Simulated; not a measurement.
**ZnO: geometry relaxation (part 1 of 3)**

The run: geometry relaxation of ZnO (P1, 36 atoms in the cell). Method and program: DFT PBEsol, scalar-relativistic, plane waves, PAW, no spin polarisation.

The structure derives from a Materials Project entry. It belongs to a series of runs on one base structure; here: the perfect supercell shaken and relaxed. Figures and captions count atoms from 1; the log counts them from 0 in places.

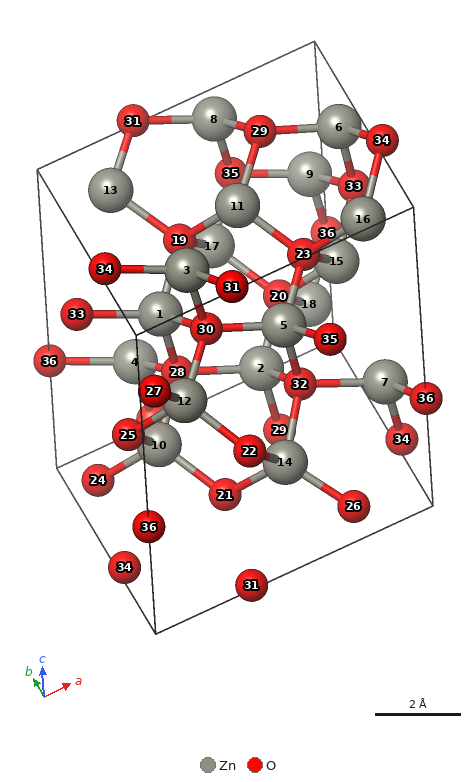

Fig. 1: The structure as given in the input (ball-and-stick view of the cell of the calculation, seen at an oblique angle; atoms are numbered from 1 in the order of the input). An atom can appear more than once, as a periodic image. Near neighbours in the periodic cell (some may lie outside the picture): Zn has 4 O at 1.87 to 2.08 Å; O has 4 Zn at 1.87 to 2.08 Å.

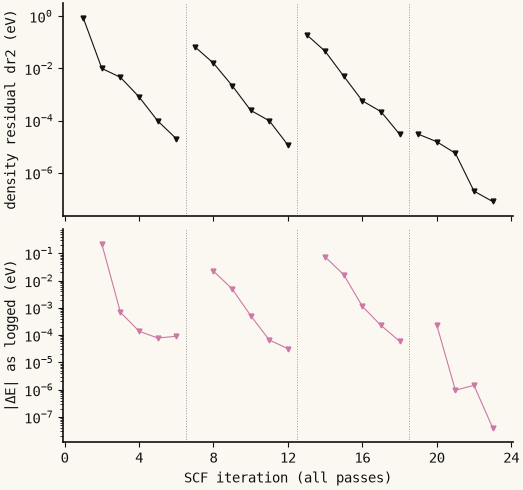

Fig. 2: Convergence of the self-consistent field: density residual dr2 and size of the energy change against the SCF iteration. The dotted lines part the SCF passes of the relaxation: geometry steps, rejected trials and re-solves on a re-selected basis. The passes take 6, 6, 6 and 5 iterations.

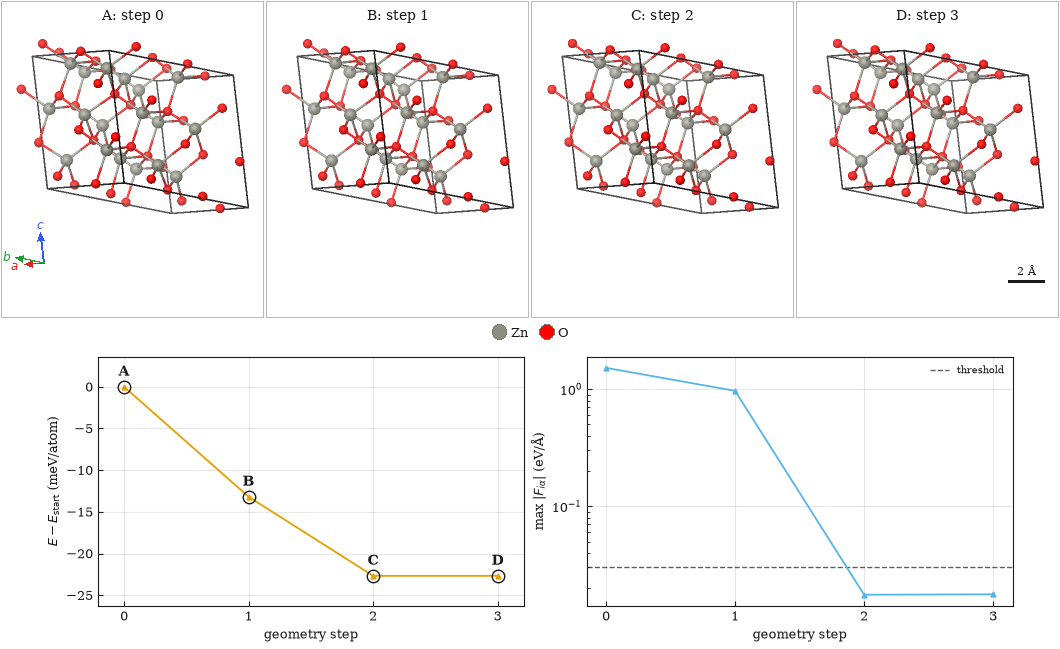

Fig. 3: Frames of the relaxation (ball-and-stick view of the cell of the calculation, with bonded neighbours outside it, seen at an oblique angle) above the curves, on which the letters mark them (the first geometry is step 0 here and step 1 in the log).

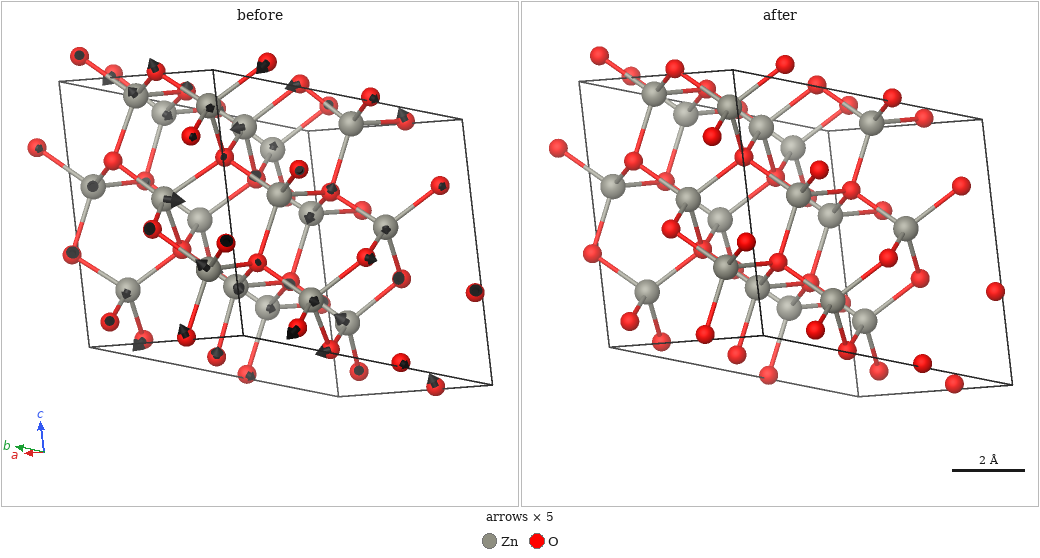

Fig. 4: Before (left) and after (right) the relaxation, at one scale (ball-and-stick view of the cell of the calculation, with bonded neighbours outside it, seen at an oblique angle). The black arrows give the displacements, magnified 5 times. The energy falls by 22.7 meV per atom in 3 geometry steps. The largest force component goes from 1.5 to 0.018 eV/Å. Zn17 moves most: 0.13 Å. By element the largest moves are Zn 0.13 Å, O 0.10 Å. The lattice vectors keep their values. Among the contacts that change: Zn17–O19 2.076 → 1.969 Å, Zn13–O31 1.877 → 1.974 Å, Zn7–O32 2.066 → 1.969 Å, Zn4–O28 1.873 → 1.968 Å. Among the angles that change: Zn14–O22–Zn17 103.0° → 110.2°, O19–Zn17–O22 104.2° → 110.2°, O22–Zn17–O35 114.6° → 108.7°. The space group (tolerance 0.01 Å) goes from P1 (No. 1) to P6_3mc (No. 186). (Atoms are counted from 1 in the order of the input.)

The input and output of the run follow.

The input
```yaml
crystal:
  lattice:
    - [0.0, 5.5954191282, 5.213936246]
    - [-4.8457751099, -2.7977095641, 5.213936246]
    - [4.8457751098, -2.7977095642, 5.213936246]
  atoms:
    - { symbol: Zn, position: [0.2774561926, 0.6092646531, 0.6144729245] }
    - { symbol: Zn, position: [0.6199822296, 0.6124802426, 0.2835899965] }
    - { symbol: Zn, position: [0.278912381, 0.280131854, 0.9431222354] }
    - { symbol: Zn, position: [0.2790423424, 0.9340468096, 0.2738175312] }
    - { symbol: Zn, position: [0.6046470962, 0.2782362443, 0.6205965116] }
    - { symbol: Zn, position: [0.9479347624, 0.6166851525, 0.9499489313] }
    - { symbol: Zn, position: [0.9482379387, 0.282855378, 0.2804743335] }
    - { symbol: Zn, position: [0.6126834462, 0.9383357431, 0.9404237678] }
    - { symbol: Zn, position: [0.9367142382, 0.9494376352, 0.6103287806] }
    - { symbol: Zn, position: [0.2280780379, 0.5593963177, 0.2261852323] }
    - { symbol: Zn, position: [0.552883442, 0.5455992884, 0.8945158935] }
    - { symbol: Zn, position: [0.2235123423, 0.2222567326, 0.5627088658] }
    - { symbol: Zn, position: [0.220116447, 0.8936967593, 0.8949303542] }
    - { symbol: Zn, position: [0.5578968137, 0.2105285258, 0.2191150598] }
    - { symbol: Zn, position: [0.8907747063, 0.5559777021, 0.5569995313] }
    - { symbol: Zn, position: [0.8905601193, 0.2247328754, 0.883560645] }
    - { symbol: Zn, position: [0.5648518318, 0.9018085199, 0.5573909561] }
    - { symbol: Zn, position: [0.8867980204, 0.8866350579, 0.2313872729] }
    - { symbol: O, position: [0.4010778703, 0.737291333, 0.7377092539] }
    - { symbol: O, position: [0.7388822751, 0.7404329821, 0.4043234204] }
    - { symbol: O, position: [0.3971417488, 0.3958116981, 0.0772862105] }
    - { symbol: O, position: [0.3934202173, 0.0724270416, 0.4038740363] }
    - { symbol: O, position: [0.7302402577, 0.4075985676, 0.7314100285] }
    - { symbol: O, position: [0.0601538016, 0.7345211273, 0.0814674768] }
    - { symbol: O, position: [0.0766891888, 0.4102107141, 0.4074261074] }
    - { symbol: O, position: [0.7434566284, 0.0674142913, 0.0710167985] }
    - { symbol: O, position: [0.0740691689, 0.0742063593, 0.7403928837] }
    - { symbol: O, position: [0.3479053415, 0.685567635, 0.347994755] }
    - { symbol: O, position: [0.6901079761, 0.6793784808, 0.0097150785] }
    - { symbol: O, position: [0.3549505753, 0.3485100112, 0.6766219494] }
    - { symbol: O, position: [0.3504901461, 0.0104785768, 0.0073712394] }
    - { symbol: O, position: [0.6719878216, 0.3528329734, 0.3533353586] }
    - { symbol: O, position: [0.0095954252, 0.6875114526, 0.6846389349] }
    - { symbol: O, position: [0.0159540959, 0.355435577, 0.0191123469] }
    - { symbol: O, position: [0.6835916609, 0.0170527222, 0.684292784] }
    - { symbol: O, position: [0.0075961357, 0.0227844958, 0.3438503463] }
basis:
  ecutwfc: 420
  xc_grid: 2
kpoints:
  mp_grid: { grid: [2, 2, 2], shift: [0.5, 0.5, 0.5] }
hamiltonian:
  xc: pbesol
scf:
  occupations: { method: gaussian, width: 0.02 }
output:
  forces: true
  stress: false
  eigenvalues: true
relax:
  adjacent_minimum: "off"
  f_tol: 0.03
  max_steps: 25
```

Command:
```bash
dft run input.yaml --threads 8 --pin off --max-ram 16384MiB --backend cpu --events-out ev --progress --plain --runs-dir out
```

The program's output
```
Engine: dft, aarch64-unknown-linux-gnu
Pseudopotentials: kind: paw
Pseudopotential: Zn, paw, valence charge 12, recommended cutoff 420 eV (normal), Zn.paw
Pseudopotential: O, paw, valence charge 6, recommended cutoff 420 eV (normal), O.paw
Functional definition: PBEsol
  exchange = pbesol_x
  correlation = pbesol_c
Crystal: 36 atoms, lattice volume = 424.114 Å³
Basis set: ecut = 420 eV, 8291 PW (Γ), exchange–correlation on 108×108×108 points (8 copies of the dense FFT grid, shifted against one another)
Bands: 198, of which v1, the nominal top of the filled ones, is band 162 counted from 1 (161 counted from 0)
Symmetry: 1 space group operations
Space group: P1 (ITA 1), of the structure as read, at distance tolerance 7.5e-5 Å
k-points: 4 of 8 (time reversal used)
Non-local potential: Zn, projectors of the file, l = 0: 2, l = 1: 2, l = 2: 3, l = 3: 1
Non-local potential: O, projectors of the file, l = 0: 2, l = 1: 2, l = 2: 1
PAW form: soft (Blöchl's): semilocal exchange-correlation on the pseudo side does not see the compensation charge
PAW frozen core: Zn, regenerated for the run's functional, and the local potential with it (the file was generated under x = pbe(κ = 0.804, μ = 0.2195149727645171), c = pbe(β = 0.06672455060314922))
PAW frozen core: O, regenerated for the run's functional, and the local potential with it (the file was generated under x = pbe(κ = 0.804, μ = 0.2195149727645171), c = pbe(β = 0.06672455060314922))
PAW one-centre angular grid: Zn, 590 points (default); XC on 64 Gauss nodes
PAW one-centre angular grid: O, 110 points (default); XC on 64 Gauss nodes
Initial density: superposition of atomic densities (neutral atoms: chi_scale 0, normalization atom), corrected by the library's trained network
Initial wavefunctions: pseudopotential atomic-orbital guess
Functional: x = pbesol(κ = 0.804, μ = 0.12345679012345678), c = pbesol(β = 0.046)
SCF iter   1: F=—  HF=-69157.735213 eV  |F-HF|=—  |Δ(HF+E_count)|=         —  Δρ=1.58e-2  dr2=8.48e-1  ethr=1.77e-3  ⟨swp⟩=6.0  Hψ=2806  notcnv=0  defer=6
preconditioner: auto → Resta (q_TF=auto, 2.609 Å⁻¹)  ε∞=7.7  [insulator: Δε(μ)=1.872 eV  Ē_g=12.559 eV  σ=0.020 eV  W_gap=1.00  n_scr=130 (ndim 8)  ℏωp=32.5 eV  f_vac=0.034  D(μ)=0.00/eV (n_scr^D=0)  ε∞_Penn≈7.7]
SCF iter   2: F=—  HF=-69157.516309 eV  |F-HF|=—  |Δ(HF+E_count)|=   2.19e-1  Δρ=2.12e-3  dr2=9.88e-3  ethr=2.62e-4  ⟨swp⟩=3.0  Hψ=1583  notcnv=0  defer=121
SCF iter   3: F=—  HF=-69157.515627 eV  |F-HF|=—  |Δ(HF+E_count)|=   6.82e-4  Δρ=1.17e-3  dr2=4.51e-3  ethr=3.05e-6  ⟨swp⟩=1.0  Hψ=671  notcnv=0  defer=121
SCF iter   4: F=—  HF=-69157.515767 eV  |F-HF|=—  |Δ(HF+E_count)|=   1.40e-4  Δρ=4.85e-4  dr2=8.06e-4  ethr=1.39e-6  ⟨swp⟩=3.0  Hψ=1319  notcnv=0  defer=121
SCF iter   5: F=—  HF=-69157.515688 eV  |F-HF|=—  |Δ(HF+E_count)|=   7.86e-5  Δρ=1.64e-4  dr2=9.74e-5  ethr=2.49e-7  ⟨swp⟩=2.0  Hψ=1319  notcnv=0  defer=121
SCF iter   6: F=-69157.515753 eV  HF=-69157.515779 eV  |F-HF|=2.62e-5  |Δ(HF+E_count)|=   9.10e-5  Δρ=8.38e-5  dr2=2.03e-5  ethr=6.94e-9  ⟨swp⟩=10.0  Hψ=4301  notcnv=0
SCF 1 converged in 6 iterations: F = -69157.515753 eV  dr2 = 2.03e-5
  greatest PAW one-centre occupation: 0.987 electrons in one spin orbital (limit 2), on the Zn atom at site 3 (counted from 0), in its partial waves of l = 2
relax step   1: F+E_penalty+E_count = -69157.51575286 eV  Δ(F+E_penalty+E_count) = +0.000e0 eV  max|allowed force component| = 1.521e0 eV/Å  Δτ_max = 0.0000 Å  (6 SCF iters, dr2 threshold 2.25e-5 eV, accepted)
Initial density: handed on by an earlier stage of this run
Initial wavefunctions: those handed on with the density
iter 1 solved again at ethr=2.00e-5 eV; its pass at ethr=3.10e-3 eV (dr2=6.49e-2 eV) is discarded
SCF iter   1: F=—  HF=-69158.018405 eV  |F-HF|=—  |Δ(HF+E_count)|=         —  Δρ=5.96e-3  dr2=6.66e-2  ethr=2.00e-5  ⟨swp⟩=2.0  Hψ=2395  notcnv=0  defer=121
preconditioner: auto → Resta (q_TF=auto, 2.609 Å⁻¹)  ε∞=7.6  [insulator: Δε(μ)=1.978 eV  Ē_g=12.618 eV  σ=0.020 eV  W_gap=1.00  n_scr=130 (ndim 8)  ℏωp=32.5 eV  f_vac=0.029  D(μ)=0.00/eV (n_scr^D=0)  ε∞_Penn≈7.6]
SCF iter   2: F=—  HF=-69157.996261 eV  |F-HF|=—  |Δ(HF+E_count)|=   2.21e-2  Δρ=2.90e-3  dr2=1.57e-2  ethr=2.00e-5  ⟨swp⟩=3.0  Hψ=1270  notcnv=0  defer=121
SCF iter   3: F=—  HF=-69157.991249 eV  |F-HF|=—  |Δ(HF+E_count)|=   5.01e-3  Δρ=8.46e-4  dr2=2.19e-3  ethr=4.85e-6  ⟨swp⟩=2.0  Hψ=1270  notcnv=0  defer=121
SCF iter   4: F=—  HF=-69157.990730 eV  |F-HF|=—  |Δ(HF+E_count)|=   5.19e-4  Δρ=2.18e-4  dr2=2.46e-4  ethr=6.77e-7  ⟨swp⟩=2.0  Hψ=1319  notcnv=0  defer=121
SCF iter   5: F=—  HF=-69157.990796 eV  |F-HF|=—  |Δ(HF+E_count)|=   6.64e-5  Δρ=1.52e-4  dr2=9.81e-5  ethr=3.09e-8  ⟨swp⟩=9.5  Hψ=3827  notcnv=0
SCF iter   6: F=-69157.990761 eV  HF=-69157.990764 eV  |F-HF|=3.48e-6  |Δ(HF+E_count)|=   3.20e-5  Δρ=4.09e-5  dr2=1.16e-5  ethr=3.03e-8  ⟨swp⟩=6.0  Hψ=3199  notcnv=0
SCF 2 converged in 6 iterations: F = -69157.990761 eV  dr2 = 1.16e-5
relax step   2: F+E_penalty+E_count = -69157.99076079 eV  Δ(F+E_penalty+E_count) = -4.750e-1 eV  max|allowed force component| = 9.679e-1 eV/Å  Δτ_max = 0.0466 Å  (6 SCF iters, dr2 threshold 1.00e-4 eV, accepted)
SCF iter   1: F=—  HF=-69158.423580 eV  |F-HF|=—  |Δ(HF+E_count)|=         —  Δρ=1.01e-2  dr2=1.94e-1  ethr=4.91e-4  ⟨swp⟩=4.0  Hψ=1879  notcnv=0  defer=121
preconditioner: auto → Resta (q_TF=auto, 2.609 Å⁻¹)  ε∞=7.6  [insulator: Δε(μ)=1.981 eV  Ē_g=12.627 eV  σ=0.020 eV  W_gap=1.00  n_scr=130 (ndim 8)  ℏωp=32.5 eV  f_vac=0.030  D(μ)=0.00/eV (n_scr^D=0)  ε∞_Penn≈7.6]
SCF iter   2: F=—  HF=-69158.349629 eV  |F-HF|=—  |Δ(HF+E_count)|=   7.40e-2  Δρ=4.83e-3  dr2=4.50e-2  ethr=6.00e-5  ⟨swp⟩=3.0  Hψ=1511  notcnv=0  defer=121
SCF iter   3: F=—  HF=-69158.333103 eV  |F-HF|=—  |Δ(HF+E_count)|=   1.65e-2  Δρ=1.30e-3  dr2=5.00e-3  ethr=1.39e-5  ⟨swp⟩=2.0  Hψ=1270  notcnv=0  defer=121
SCF iter   4: F=—  HF=-69158.331965 eV  |F-HF|=—  |Δ(HF+E_count)|=   1.14e-3  Δρ=3.52e-4  dr2=5.69e-4  ethr=1.54e-6  ⟨swp⟩=2.0  Hψ=1286  notcnv=0  defer=121
SCF iter   5: F=—  HF=-69158.332193 eV  |F-HF|=—  |Δ(HF+E_count)|=   2.28e-4  Δρ=2.23e-4  dr2=2.21e-4  ethr=1.76e-7  ⟨swp⟩=2.0  Hψ=1247  notcnv=0  defer=121
SCF iter   6: F=-69158.332122 eV  HF=-69158.332133 eV  |F-HF|=1.13e-5  |Δ(HF+E_count)|=   6.01e-5  Δρ=6.60e-5  dr2=3.02e-5  ethr=1.81e-8  ⟨swp⟩=9.8  Hψ=4333  notcnv=0
SCF 3 converged in 6 iterations: F = -69158.332122 eV  dr2 = 3.02e-5
  greatest PAW one-centre occupation: 0.987 electrons in one spin orbital (limit 2), on the Zn atom at site 11 (counted from 0), in its partial waves of l = 2
relax step   3: F+E_penalty+E_count = -69158.33212159 eV  Δ(F+E_penalty+E_count) = -3.414e-1 eV  max|allowed force component| = 1.756e-2 eV/Å  Δτ_max = 0.0821 Å  (6 SCF iters, dr2 threshold 5.86e-5 eV, accepted)
iter 1 solved again at ethr=9.36e-9 eV; its pass at ethr=3.10e-3 eV (dr2=3.03e-5 eV) is discarded
```

The PBEsol relaxation behind this (36 atoms in its input) took 40 s (wall time) on 8 threads of Arm Neoverse V1, with a peak memory of 1.8 GiB. The host was shared with other jobs. The program was a development build.
